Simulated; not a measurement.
# EuFe2As2 (Fmmm): the equilibrium volume

Aim: the volume at which the pressure of EuFe2As2 (Fmmm) vanishes.

Program: an electronic-structure code. Level of theory: DFT PBEsol, scalar-relativistic, plane waves, PAW. These are calculated values, not measurements.

## (1) The system as given

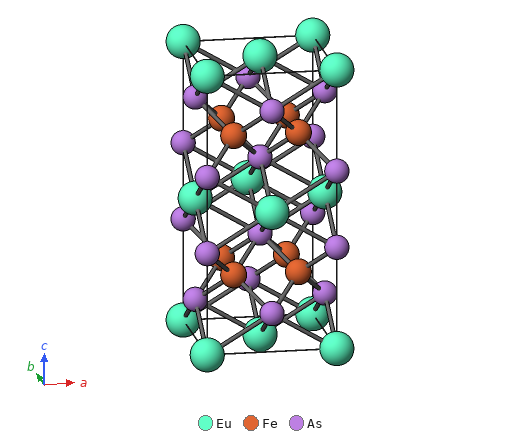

The starting structure, seen slightly off an axis (europium green, iron orange, arsenic purple). Atoms on the faces are drawn again on the opposite ones. The cell drawn here is the conventional one.

Coordinates:

```xyz
5
Lattice="0.0000 2.7865 6.0495 2.7583 0.0000 6.0495 2.7583 2.7865 0.0000" Properties=species:S:1:pos:R:3 pbc="T T T"
Eu    0.0000    0.0000    0.0000
Fe    4.1374    4.1798    9.0743
Fe    1.3791    1.3933    3.0248
As    2.7583    2.7865    4.3944
As    2.7583    2.7865    7.7047
```

The moments start at Eu 7.00; Fe 2.50 μB.

## (2) The first run (PBEsol, 6×6×6 mesh)

File input.yaml:

```yaml
crystal:
  lattice:
    - [0.0, 2.78652648, 6.04953063]
    - [2.75828296, 0.0, 6.04953063]
    - [2.75828296, 2.78652648, 0.0]
  atoms:
    - { symbol: Eu, position: [0.0, 0.0, 0.0], spin: 7.0 }
    - { symbol: Fe, position: [0.75, 0.75, 0.75], spin: 2.5 }
    - { symbol: Fe, position: [0.25, 0.25, 0.25], spin: 2.5 }
    - { symbol: As, position: [0.3632, 0.3632, 0.6368] }
    - { symbol: As, position: [0.6368, 0.6368, 0.3632] }
basis:
  ecutwfc: 420
kpoints:
  mp_grid: { grid: [6, 6, 6] }
hamiltonian:
  xc: pbesol
scf:
  occupations: { method: gaussian, width: 0.1 }
  lower_state_search: "off"
output:
  forces: true
  stress: true
  eigenvalues: true
  populations: true
  hubbard: { sites: [{ species: Eu, l: f }] }
magnetization:
  spin_polarized: true
```

Started as:

```sh
$ dft run input.yaml --threads 8 --pin off --max-ram 14336MiB --backend cpu --events-out ev --progress --plain --runs-dir out
```

Standard output:

```text
Warning: RAYON_NUM_THREADS=8 ignored (pool sized by the plan → 8); use --threads N
Eu: projections on atomic orbitals take those of the free atom [Kr 4d10] 4f7 5s2 5p6 5d0 6s2, of charge +0.00 (hamiltonian.pseudopotentials.projection_atoms); the dataset's partial waves leave at most 1.0e-3 of an orbital's norm unspanned inside its sphere
Engine: dft, x86_64-unknown-linux-gnu
Pseudopotentials: kind: paw
Pseudopotential: Eu, paw, valence charge 17, recommended cutoff 420 eV (normal), Eu.paw
Pseudopotential: Fe, paw, valence charge 16, recommended cutoff 420 eV (normal), Fe.paw
Pseudopotential: As, paw, valence charge 15, recommended cutoff 420 eV (normal), As.paw
Functional definition: PBEsol
  exchange = pbesol_x
  correlation = pbesol_c
Crystal: 5 atoms, lattice volume = 92.994 Å³
Basis set: ecut = 420 eV, 1841 PW (Γ), exchange–correlation on 90×90×54 points (8 copies of the dense FFT grid, shifted against one another)
Bands: 55, of which v1, the nominal top of the filled ones, is band 40 counted from 1 (39 counted from 0)
Symmetry: 8 space group operations
Space group: Fmmm (ITA 69), of the structure as read, at distance tolerance 4.5e-5 Å
Magnetic group: BNS 69.521 (UNI 619), of the structure as read, at distance tolerance 4.5e-5 Å
k-points: 46 of 216
Non-local potential: Eu, projectors of the file, l = 0: 3, l = 1: 2, l = 2: 2, l = 3: 3
Non-local potential: Fe, projectors of the file, l = 0: 3, l = 1: 2, l = 2: 3, l = 3: 1
Non-local potential: As, projectors of the file, l = 0: 2, l = 1: 2, l = 2: 3, l = 3: 1
PAW form: soft (Blöchl's): semilocal exchange-correlation on the pseudo side does not see the compensation charge
PAW frozen core: Eu, regenerated for the run's functional, and the local potential with it (the file was generated under x = pbe(κ = 0.804, μ = 0.2195149727645171), c = pbe(β = 0.06672455060314922))
PAW frozen core: Fe, regenerated for the run's functional, and the local potential with it (the file was generated under x = pbe(κ = 0.804, μ = 0.2195149727645171), c = pbe(β = 0.06672455060314922))
PAW frozen core: As, regenerated for the run's functional, and the local potential with it (the file was generated under x = pbe(κ = 0.804, μ = 0.2195149727645171), c = pbe(β = 0.06672455060314922))
PAW one-centre angular grid: Eu, 590 points (default); XC on 64 Gauss nodes
PAW one-centre angular grid: Fe, 590 points (default); XC on 64 Gauss nodes
PAW one-centre angular grid: As, 590 points (default); XC on 64 Gauss nodes
Initial density: superposition of atomic densities (chi_scale 0.1, normalization cell)
Starting moments: Σ|m| = 12 μB on 3 of 5 sites
Initial wavefunctions: pseudopotential atomic-orbital guess
Functional: x = pbesol(κ = 0.804, μ = 0.12345679012345678), c = pbesol(β = 0.046)
SCF iter   1: F=—  HF=-27189.338234 eV  |F-HF|=—  |Δ(HF+E_count)|=         —  Δρ=1.87e-1 (↑1.87e-1 ↓1.75e-1)  dr2=1.15e1  dr2_m=2.68e1  M=10.048 μB ∫|m|=10.422 μB  β_m=0.30  ethr=3.10e-3  ⟨swp⟩=5.8  Hψ=17111  notcnv=0  defer=18
preconditioner: auto → Kerker (q_TF=auto, 2.655 Å⁻¹)  [metal: Δε(μ)=0.001 eV  Ē_g=9.053 eV  σ=0.100 eV  W_gap=0.00  n_scr=32 (ndim 8)  ℏωp=24.7 eV  f_vac=0.000  D(μ)=7.57/eV (n_scr^D=86)]
spin=Collinear: Kerker preconditioning applied to the charge; magnetization (m = ρ↑ − ρ↓) channel mixes plain (no charge-response kernel on spin).
SCF iter   2: F=—  HF=-27190.099348 eV  |F-HF|=—  |Δ(HF+E_count)|=   7.61e-1  Δρ=1.52e-1 (↑1.52e-1 ↓1.15e-1)  dr2=2.82e0  dr2_m=1.44e1  M=11.078 μB ∫|m|=11.378 μB  β_m=0.30  ethr=3.10e-3  ⟨swp⟩=3.0  Hψ=8683  notcnv=0  defer=423
SCF iter   3: F=—  HF=-27190.680716 eV  |F-HF|=—  |Δ(HF+E_count)|=   5.81e-1  Δρ=9.50e-2 (↑3.52e-2 ↓9.50e-2)  dr2=1.66e1  dr2_m=2.53e0  M=9.150 μB ∫|m|=9.515 μB  β_m=0.30  ethr=3.10e-3  ⟨swp⟩=2.6  Hψ=8162  notcnv=0  defer=378
SCF iter   4: F=—  HF=-27190.842463 eV  |F-HF|=—  |Δ(HF+E_count)|=   1.62e-1  Δρ=1.02e-1 (↑1.02e-1 ↓6.44e-2)  dr2=1.62e0  dr2_m=5.78e0  M=10.438 μB ∫|m|=10.847 μB  β_m=0.30  ethr=3.10e-3  ⟨swp⟩=2.3  Hψ=6950  notcnv=0  defer=375
SCF iter   5: F=—  HF=-27190.789224 eV  |F-HF|=—  |Δ(HF+E_count)|=   5.32e-2  Δρ=4.93e-2 (↑4.04e-2 ↓4.93e-2)  dr2=6.09e-1  dr2_m=1.65e0  M=10.823 μB ∫|m|=11.164 μB  β_m=1.00  ethr=2.04e-3  ⟨swp⟩=3.3  Hψ=9856  notcnv=0  defer=380
SCF iter   6: F=—  HF=-27190.383821 eV  |F-HF|=—  |Δ(HF+E_count)|=   4.05e-1  Δρ=2.12e-2 (↑2.12e-2 ↓4.72e-3)  dr2=3.43e-1  dr2_m=1.24e-1  M=10.766 μB ∫|m|=11.193 μB  β_m=0.30  ethr=7.71e-4  ⟨swp⟩=2.5  Hψ=9405  notcnv=0  defer=380
SCF iter   7: F=—  HF=-27190.658028 eV  |F-HF|=—  |Δ(HF+E_count)|=   2.74e-1  Δρ=2.29e-2 (↑2.29e-2 ↓1.28e-2)  dr2=9.48e-1  dr2_m=1.11e-1  M=10.295 μB ∫|m|=10.723 μB  β_m=0.30  ethr=4.35e-4  ⟨swp⟩=2.7  Hψ=8352  notcnv=0  defer=371
SCF iter   8: F=—  HF=-27190.753744 eV  |F-HF|=—  |Δ(HF+E_count)|=   9.57e-2  Δρ=8.04e-3 (↑8.04e-3 ↓4.67e-3)  dr2=1.50e-2  dr2_m=3.33e-2  M=10.567 μB ∫|m|=11.005 μB  β_m=0.30  ethr=4.35e-4  ⟨swp⟩=2.2  Hψ=5864  notcnv=0  defer=368
SCF iter   9: F=—  HF=-27190.820490 eV  |F-HF|=—  |Δ(HF+E_count)|=   6.67e-2  Δρ=5.08e-3 (↑5.08e-3 ↓3.48e-3)  dr2=6.78e-3  dr2_m=1.46e-2  M=10.541 μB ∫|m|=10.980 μB  β_m=0.30  ethr=1.90e-5  ⟨swp⟩=2.1  Hψ=7885  notcnv=0  defer=363
Mixer restart at iter 9: flushing history
spin-set hold released at iteration 9 (site moments contracting): the magnetisation degrees of freedom join the quasi-Newton model from the next iteration; the mixer history was flushed
[... 30 lines left out ...]
SCF iter  40: F=—  HF=-27190.876267 eV  |F-HF|=—  |Δ(HF+E_count)|=   2.40e-3  Δρ=1.85e-3 (↑1.85e-3 ↓1.43e-3)  dr2=3.37e-4  dr2_m=2.10e-3  M=10.904 μB ∫|m|=11.326 μB  β_m=0.04  ethr=4.32e-8  ⟨swp⟩=3.1  Hψ=9659  notcnv=0  defer=346
SCF iter  41: F=—  HF=-27190.877985 eV  |F-HF|=—  |Δ(HF+E_count)|=   1.72e-3  Δρ=1.08e-3 (↑1.08e-3 ↓8.18e-4)  dr2=1.13e-4  dr2_m=7.08e-4  M=10.746 μB ∫|m|=11.176 μB  ethr=4.32e-8  ⟨swp⟩=8.8  Hψ=28862  notcnv=0
Mixer restart at iter 41: flushing history
iteration 41: the SCF's residuals had fallen too slowly under its mixing. It goes on by minimising its free energy, and can end on another state than longer mixing would; under `scf.algorithm: density_mixing` no SCF does so, but by `scf.convergence.dm_fallback`
SCF iter  42: F=—  HF=-27190.879299 eV  |F-HF|=—  |Δ(HF+E_count)|=   1.31e-3  Δρ=1.34e-3 (↑1.34e-3 ↓3.94e-4)  dr2=2.30e-3  dr2_m=5.26e-4  M=10.565 μB ∫|m|=11.005 μB  ethr=4.32e-8  ⟨swp⟩=5.7  Hψ=33026  notcnv=0
SCF iter  43: F=—  HF=-27190.994519 eV  |F-HF|=—  |Δ(HF+E_count)|=   1.15e-1  Δρ=1.25e-2 (↑1.25e-2 ↓9.56e-3)  dr2=4.45e-1  dr2_m=3.15e-2  M=8.631 μB ∫|m|=8.936 μB  ethr=4.32e-8  ⟨swp⟩=7.7  Hψ=31164  notcnv=0
SCF iter  44: F=—  HF=-27190.972449 eV  |F-HF|=—  |Δ(HF+E_count)|=   2.21e-2  Δρ=1.19e-3 (↑1.19e-3 ↓4.41e-4)  dr2=8.31e-4  dr2_m=4.93e-4  M=8.404 μB ∫|m|=8.730 μB  ethr=4.32e-8  ⟨swp⟩=7.0  Hψ=31057  notcnv=0
SCF iter  45: F=—  HF=-27190.972348 eV  |F-HF|=—  |Δ(HF+E_count)|=   1.01e-4  Δρ=1.55e-4 (↑1.55e-4 ↓5.38e-5)  dr2=4.51e-5  dr2_m=4.91e-6  M=8.373 μB ∫|m|=8.688 μB  ethr=4.32e-8  ⟨swp⟩=5.4  Hψ=26282  notcnv=0
SCF iter  46: F=—  HF=-27190.972345 eV  |F-HF|=—  |Δ(HF+E_count)|=   2.73e-6  Δρ=2.12e-5 (↑2.12e-5 ↓1.32e-5)  dr2=1.49e-7  dr2_m=2.05e-7  M=8.370 μB ∫|m|=8.685 μB  ethr=4.32e-8  ⟨swp⟩=2.9  Hψ=16531  notcnv=0
SCF iter  47: F=-27190.972345 eV  HF=-27190.972345 eV  |F-HF|=8.93e-9  |Δ(HF+E_count)|=   1.03e-7  Δρ=3.31e-6 (↑1.00e-6 ↓3.31e-6)  dr2=8.58e-9  dr2_m=3.31e-9  M=8.369 μB ∫|m|=8.683 μB  ethr=1.27e-10  ⟨swp⟩=3.7  Hψ=19242  notcnv=0
SCF iter  48: F=-27190.972345 eV  HF=-27190.972345 eV  |F-HF|=9.04e-9  |Δ(HF+E_count)|=  3.64e-12  Δρ=3.32e-6 (↑1.01e-6 ↓3.32e-6)  dr2=8.68e-9  dr2_m=3.32e-9  M=8.369 μB ∫|m|=8.683 μB  ethr=1.09e-11  ⟨swp⟩=2.4  Hψ=18208  notcnv=0
SCF 1 converged in 48 iterations: F = -27190.972345 eV  dr2 = 8.68e-9
SCF converged after 48 iterations
Magnetization: 8.3691 μB (43.6846 up, 35.3154 down)
Absolute magnetization: 8.6789 μB (∫|ρ↑−ρ↓|, with the PAW one-centre terms)
Spin contamination: 0.0492 ħ² per cell (⟨S²⟩ above its minimum at these occupations)
Per-site moments (μB) at R_I (Å): [(6.763414227996014, 1.3269203441090769), (0.7306216820932114, 0.9864750532050833), (0.7306216820932111, 0.9864750532050836), (-0.051539703361690316, 0.9864750532050836), (-0.05153970336169029, 0.9864750532050833)]
Free energy (F): -27190.972345 eV
Harris-Foulkes:  -27190.972345 eV  (|F-HF|=9.04e-9)
Internal energy: -27190.947266 eV  (E = F + TS)
E sigma→0 (E₀):  -27190.959806 eV
Entropy (-TS):   -0.025079 eV (-5.016 meV/atom)
Fermi energy:    13.635177 eV
--- Per-component energies (eV) ---
  E_band       = -908.264104
  E_kinetic    = 1265.868614
  E_local      = -10785.772521  (includes V_loc(G=0)·N_el)
  E_nonlocal   = -424.614739
  E_hartree    = 5029.534899
  E_xc         = -568.966604
  E_vxc        = -665.688395  (∫ρ·V_xc dr)
  E_paw        = -12542.653629  (= ΣΔE_a)
  E_vpaw       = -357.119201  (= ΣTr[D̂ρ^β])
  E_aug_tail   = 0.001660  (compensation charges beyond the density's cutoff)
  E_ewald      = -9167.223039
  E_core_change = 2.878092  (= ΣΔE_core)
  E_smearing   = -0.025079  (= −TS)
  E_closure    = 0.000000  (closes the sum)
  Σ components = -27190.972345   (vs F -27190.972345, Δ=0.00e0)
--- Forces (eV/Å), atoms counted from 1 ---
  atom   1  Eu     0.00000000    -0.00000000    -0.00000000
  atom   2  Fe     0.00000000     0.00000000     0.00000000
  atom   3  Fe    -0.00000000    -0.00000000     0.00000000
  atom   4  As    -0.00000000    -0.00000000    -1.08009043
  atom   5  As     0.00000000     0.00000000     1.08009043
  max |Σ_I F_I| component: 7.57e-29 eV/Å
--- Stress (GPa, compression-positive) ---
      -11.449436      -0.000000      -0.000000
       -0.000000     -12.113518      -0.000000
       -0.000000      -0.000000     -11.210298
  P = ⅓ Tr σ = -11.5911 GPa (-115.911 kbar)
--- Band table (eV; the first three rows and the last of 92) ---
  k-point 0 ↑: bands = ["-73.1387", "-73.1234", "-39.4398", "-39.4034", "-39.3558", "-39.3298", "-39.2952", "-39.2775", "-27.7266", "-21.9009", "-21.9008", "-21.8994", "-21.8993", "-21.8925", "-21.8888", "-21.8870", "-21.8867", "-21.8777", "-21.8767", "-6.4464", "-6.4199", "-6.4137", "1.1147", "2.9179", "7.7913", "9.9964", "10.1132", "10.1577", "11.0527", "11.0641", "11.1468", "12.3383", "12.4781", "13.1248", "13.1349", "13.1415", "13.1508", "13.1623", "13.2227", "13.2494", "13.3075", "13.3092", "13.3147", "13.4358", "13.9420", "15.6531", "15.6942", "15.7019", "16.4593", "17.4260", "17.5632", "18.1892", "18.3654", "18.3682", "18.6482"]
  k-point 1 ↑: bands = ["-73.1377", "-73.1244", "-39.4344", "-39.3986", "-39.3617", "-39.3349", "-39.2940", "-39.2787", "-27.7238", "-21.9011", "-21.9009", "-21.8996", "-21.8993", "-21.8924", "-21.8884", "-21.8868", "-21.8866", "-21.8777", "-21.8768", "-6.4912", "-6.4352", "-6.4097", "1.3421", "2.8709", "8.1128", "9.6734", "10.0763", "10.1497", "10.5797", "11.0045", "11.2736", "12.3466", "12.4897", "12.9374", "12.9808", "13.0015", "13.1455", "13.1598", "13.2344", "13.2566", "13.2675", "13.3118", "13.3173", "13.4403", "14.0679", "15.1068", "15.1804", "16.0469", "16.8930", "17.2533", "17.9556", "18.0466", "18.3849", "19.2125", "20.0866"]
  k-point 2 ↑: bands = ["-73.1349", "-73.1272", "-39.4194", "-39.3855", "-39.3774", "-39.3487", "-39.2906", "-39.2818", "-27.7183", "-21.9017", "-21.9009", "-21.9002", "-21.8993", "-21.8922", "-21.8875", "-21.8866", "-21.8861", "-21.8777", "-21.8772", "-6.6343", "-6.4124", "-6.3956", "1.8890", "2.7418", "8.6473", "8.7962", "9.8136", "10.2358", "10.5014", "10.8093", "11.6162", "12.1977", "12.4701", "12.6154", "12.6245", "12.7070", "13.0947", "13.1638", "13.2122", "13.2314", "13.2890", "13.3071", "13.3141", "13.4625", "14.1773", "14.9097", "15.1605", "16.0586", "16.7769", "17.1293", "17.6077", "18.2471", "18.4001", "20.3181", "20.6387"]
  k-point 45 ↓: bands = ["-72.3134", "-72.2975", "-38.6193", "-38.6183", "-38.5425", "-38.5306", "-38.4836", "-38.4652", "-24.6965", "-21.9135", "-21.9133", "-21.9116", "-21.9114", "-21.9070", "-21.9010", "-21.8997", "-21.8974", "-21.8902", "-21.8895", "-4.2563", "-4.1291", "-4.1190", "1.7492", "2.1081", "9.0005", "9.9462", "10.4555", "10.4627", "11.2564", "11.2843", "11.5611", "12.6311", "12.8209", "13.9280", "14.0347", "14.0461", "14.0755", "14.4888", "15.1315", "16.0196", "16.0875", "17.0210", "17.2104", "17.5895", "17.6050", "17.7731", "17.9954", "18.0242", "18.0257", "18.4905", "18.8854", "19.2972", "19.5462", "19.7423", "19.7863"]
--- Löwdin populations: 5 sites ---
  site symbol       q [e]    m [muB]
     0     Eu     17.0035     7.0094
     1     Fe     15.5978     0.7658
     2     Fe     15.5978     0.7658
     3     As     15.1786    -0.0862
     4     As     15.1786    -0.0862
  spilling = 0.005616 (of n_electrons = 79.000000)
--- Occupation matrices: 1 shell (Löwdin-built; ε = 2.00e-2, provisional) ---
  Eu0 f_4F: site group D2h (mmm)
  Eu0 f_4F up     Tr n = 6.7832  λ = 0.915 0.974 0.977 0.978 0.979 0.980 0.980  [z(x2-y2) 1.00 B2u(1.00) | 6× xz2 0.17 B1u(0.33)]
  Eu0 f_4F dn     Tr n = 0.0366  λ = 0.003 0.003 0.004 0.005 0.005 0.005 0.010  [7× z3 0.14 B2u(0.29)]
  Tr n, λ and their labels are of the run-group-symmetrised matrices; stabiliser: 8 of 16 elements of G0×{1,Θ} (closed), max defect 2.7e-15 at τ = 4.2e-3
```

Run time: 84 s. Hardware: 8 threads of AMD EPYC 7R43 (Zen 3), shared host; peak memory 1.6 GiB.

Result: volume 18.599 Å³/atom, pressure -11.59 GPa, no gap, spin moments in the atoms' spheres Eu 6.76; Fe 0.73; As -0.05 μB.

(Part 1 of 3 ends here.)
